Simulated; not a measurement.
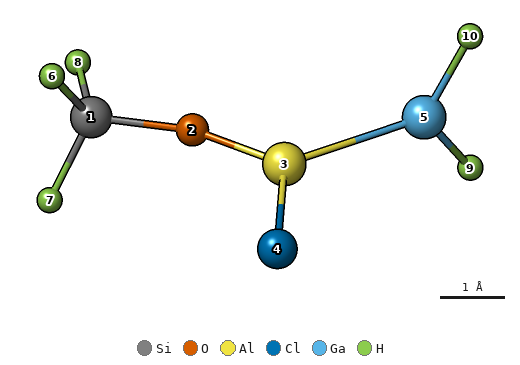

Figure 1. The structure as given in the input (ball-and-stick view, seen at a tilt; atoms are numbered from 1 in the order of the input). Sticks mark near contacts. Bond lengths as drawn: Al–Cl 2.11 Å, Al–Ga 2.50 Å, Al–O 1.68 Å, Ga–H 1.57 Å, H–Si 1.49 Å and O–Si 1.63 Å.

## Single-point calculation of AlGaSiH$_{5}$ClO

AlGaSiH$_{5}$ClO, multiplicity 3, SMILES [SiH3][O][Al]([Cl])[GaH2], computed with UKS r2SCAN0-d3bjatm/ANO-RCC-VTZP.

The geometry comes from this level: PBE0-D4/def2-TZVP. Figures and captions count atoms from 1; the log counts them from 0 in places.

Input:
```yaml
crystal:
  periodic: [false, false, false]
  atoms:
    - {symbol: Si, position_ang: [1.142280, -1.528190, 1.394421]}
    - {symbol: O, position_ang: [0.335884, -0.522416, 0.396400]}
    - {symbol: Al, position_ang: [-0.606440, 0.028326, -0.881470]}
    - {symbol: Cl, position_ang: [-1.346389, -1.416794, -2.224825]}
    - {symbol: Ga, position_ang: [-1.122632, 2.452207, -1.198596]}
    - {symbol: H, position_ang: [2.252685, -2.196009, 0.665376]}
    - {symbol: H, position_ang: [0.225469, -2.566136, 1.935554]}
    - {symbol: H, position_ang: [1.707653, -0.747022, 2.525638]}
    - {symbol: H, position_ang: [-2.400658, 3.110459, -0.559056]}
    - {symbol: H, position_ang: [-0.187820, 3.385574, -2.053432]}
basis:
  gaussian: {orbitals: ANO-RCC-VTZP}
magnetization: {spin_polarized: true, initial_magnetization: 2}
hamiltonian: {xc: {name: r2SCAN0}, dispersion: d3bjatm}
accuracy: high
output: {forces: true}
```

Machine: 4 threads of Intel Xeon, 15 GiB of memory available, shared host.

Launch command:
```bash
dft run in.yaml --threads 4 --pin off --events-out ev --progress --plain --max-ram 10444MiB
```

What the program printed:
```
Functional definition: r2SCAN0
  name "r2SCAN0"
  cite "Bursch, Neugebauer, Ehlert & Grimme, J. Chem. Phys. 156, 134105 (2022) doi:10.1063/5.0086040"
  cite "Furness, Kaplan, Ning, Perdew & Sun, J. Phys. Chem. Lett. 11, 8208 (2020) doi:10.1021/acs.jpclett.0c02405"
  cite "Furness, Kaplan, Ning, Perdew & Sun, J. Phys. Chem. Lett. 11, 9248 (2020) doi:10.1021/acs.jpclett.0c03077"
  parent r2scan
  parameter a = 0.25
  parameter k0 = 0.174
  parameter k1 = 0.065
  parameter a1 = 4.9479
  exchange = (1 - a)*r2scan_x(k0 = k0, k1 = k1, a1 = a1) + a*exact_x
  correlation = r2scan_c
4536 factors; integrals over basis functions are off by at most 4.3e-9 eV
mean field evaluation 1: about -82081.6014 eV, gradient 4.2e1 eV
mean field evaluation 2: about -82047.4708 eV, gradient 9.3e1 eV
mean field evaluation 4: about -82087.6360 eV, gradient 5.3e0 eV
mean field evaluation 8: about -82087.9156 eV, gradient 9.3e-1 eV
mean field evaluation 16: about -82087.9202 eV, gradient 2.3e-3 eV
mean field evaluation 32: about -82087.9202 eV, gradient 7.0e-7 eV
mean field -82087.92021615 eV, -3016.6754267526 hartree, gradient 4.2e-8 eV, S^2 2.005585; 4 other end points of the search recorded, 0 dependent functions left out
the calculation of the forces begins
reference -82087.92022497 eV, -3016.6754270769 hartree; 45, 43 occupied and 200, 202 virtual orbitals, 4536 factors
Total energy: -82088.00367953 eV, -3016.6784939754 hartree
Relativity: scalar
Atom 0 at     1.142280    -1.528190     1.394421 Å, force     0.196127    -0.101367     0.273311 eV/Å
Atom 1 at     0.335884    -0.522416     0.396400 Å, force    -0.422487     0.239049    -0.582422 eV/Å
Atom 2 at    -0.606440     0.028326    -0.881470 Å, force     0.255729    -0.811355     0.227361 eV/Å
Atom 3 at    -1.346389    -1.416794    -2.224825 Å, force     0.160423     0.418849     0.316774 eV/Å
Atom 4 at    -1.122632     2.452207    -1.198596 Å, force    -0.391287     1.873962    -0.233550 eV/Å
Atom 5 at     2.252685    -2.196009     0.665376 Å, force    -0.143098     0.093231     0.030731 eV/Å
Atom 6 at     0.225469    -2.566136     1.935554 Å, force     0.057931     0.130536    -0.098406 eV/Å
Atom 7 at     1.707653    -0.747022     2.525638 Å, force    -0.082515    -0.082227    -0.156114 eV/Å
Atom 8 at    -2.400658     3.110459    -0.559056 Å, force     0.165627    -0.883211     0.118607 eV/Å
Atom 9 at    -0.187820     3.385574    -2.053432 Å, force     0.203548    -0.877468     0.103707 eV/Å
Dipole moment:     0.120926    -0.243176     0.132780 e Å
```

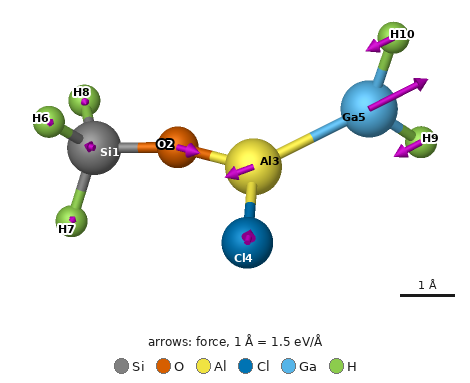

Figure 2. Forces on the atoms as pink arrows (ball-and-stick view, seen at a tilt; atoms are numbered from 1 in the order of the input). The largest act on Ga5 (1.93 eV/Å); H9, H10 (0.91 eV/Å); Al3 (0.88 eV/Å); O2 (0.76 eV/Å). The geometry is not a stationary point of this energy.

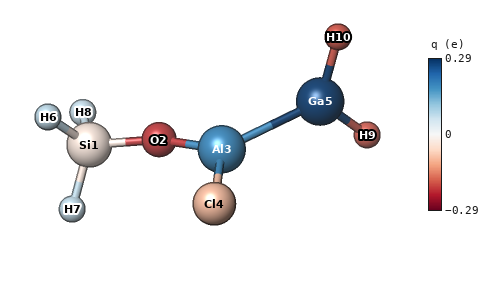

Figure 3. Mulliken charges, as the colour of each atom (ball-and-stick view, seen at a tilt; atoms are numbered from 1 in the order of the input; Mulliken charges depend strongly on the basis). By element: Si −0.03, O −0.21, Al +0.19, Cl −0.09, Ga +0.28 and H −0.18 to +0.08 e.

Key numbers:

- outcome: converged
- total energy: −82088.0037 eV
- mean-field energy: −82087.9202 eV
- dispersion energy: −0.0835 eV
- ⟨S²⟩: 2.006
- SCF solution under orbital rotations: stable
- largest force (length of the vector): 1.929 eV/Å
- dipole moment: 1.45 D
- wall time: 3.9 min (CPU time 15 min)
- peak memory: 3.1 GiB
